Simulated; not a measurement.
**TaF3: density, localisation and related maps**

The calculation's input:

```
crystal:
  lattice:
    - [3.9012, 0.0, 0.0]
    - [0.0, 3.9012, 0.0]
    - [0.0, 0.0, 3.9012]
  atoms:
    - { symbol: Ta, position: [0.0, 0.0, 0.0] }
    - { symbol: F, position: [0.0, 0.0, 0.5] }
    - { symbol: F, position: [0.0, 0.5, 0.0] }
    - { symbol: F, position: [0.5, 0.0, 0.0] }
hamiltonian:
  xc: blyp
  pseudopotentials: { kind: paw }
  dispersion: d3bj
kpoints:
  mp_grid: { grid: [7, 7, 7] }
scf:
  occupations: { method: fermi_dirac, width: 0.05 }
output:
  forces: true
  stress: true
  eigenvalues: true
  write_density: true
  write_potential: true
  elf: true
  volumetric_format: npy
relax:
  f_tol: 0.01
  max_steps: 40
  cell: { stress_tol: 0.05 }
```

Run with:

```sh
dft run input.yaml --threads 2 --pin off --max-ram 5632MiB --backend cpu --events-out ev --progress --plain --runs-dir out
```

Below, planes, directions and counts refer to the conventional cell (a = 4.13 Å, b = 4.13 Å, c = 4.13 Å, α = 90.00°, β = 90.00°, γ = 90.00°).

The fields are those of the run's last geometry, not of the input's.

Space group Pm-3m.

These are results of an electronic-structure code, Kohn-Sham DFT of a periodic cell, BLYP with D3(BJ), built-in PAW, not measurements.

The density is the valence pseudo-density of a PAW calculation; it isn't the true density close to the nuclei.

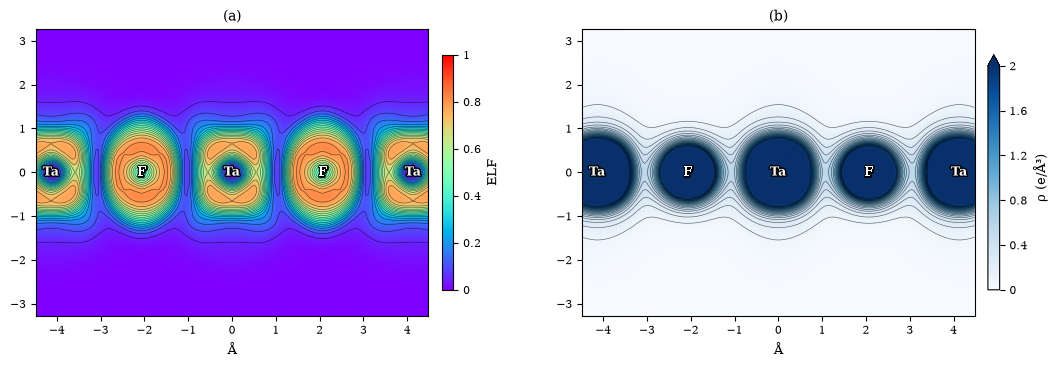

Figure 1. (a) ELF; (b) valence charge density (pseudo) on the (011) plane of the conventional cell.

What do the fields say about this system?

Answer. The plane passes through Ta and F nuclei.
Ta–F (2.07 Å): ρ is about 0.56 e/Å³ halfway; the ELF peaks at about 0.80 in the valence shell of F, 0.6 Å from its nucleus, and drops to about 0.05 between the two atoms: no shared electron pair shows on this line.
The density dies away to nearly zero in the voids.
The features right at Ta lie inside the PAW spheres, where the map follows smoothed inner orbitals and isn't to be read closely.

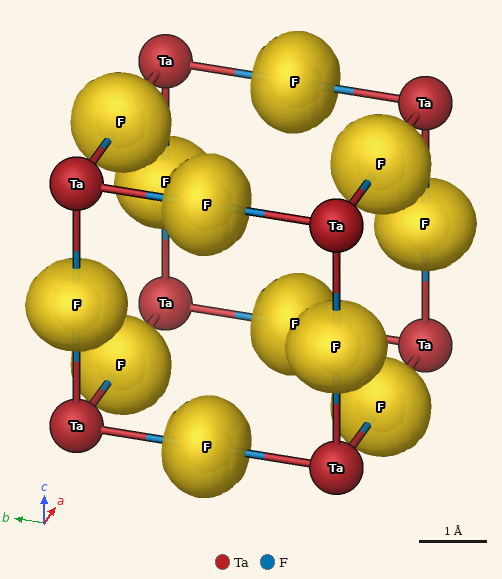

Figure 2. Isosurface of the electron localisation function at 0.75 (yellow), seen at an oblique angle. Core shells and regions of very low density are left out. Sticks mark near contacts.

Where are the electrons localised?

Answer. At this value the surface marks out three regions wrapped around F (the valence shell of each), counted in one cell of 4 atoms. Any copies at cell faces, edges or corners count once.

Metal or insulator at this level of theory?

Answer. It is metallic or semimetallic at this level of theory: no gap opens; semilocal functionals without U, or without the true magnetic order, often close the gap of such compounds.
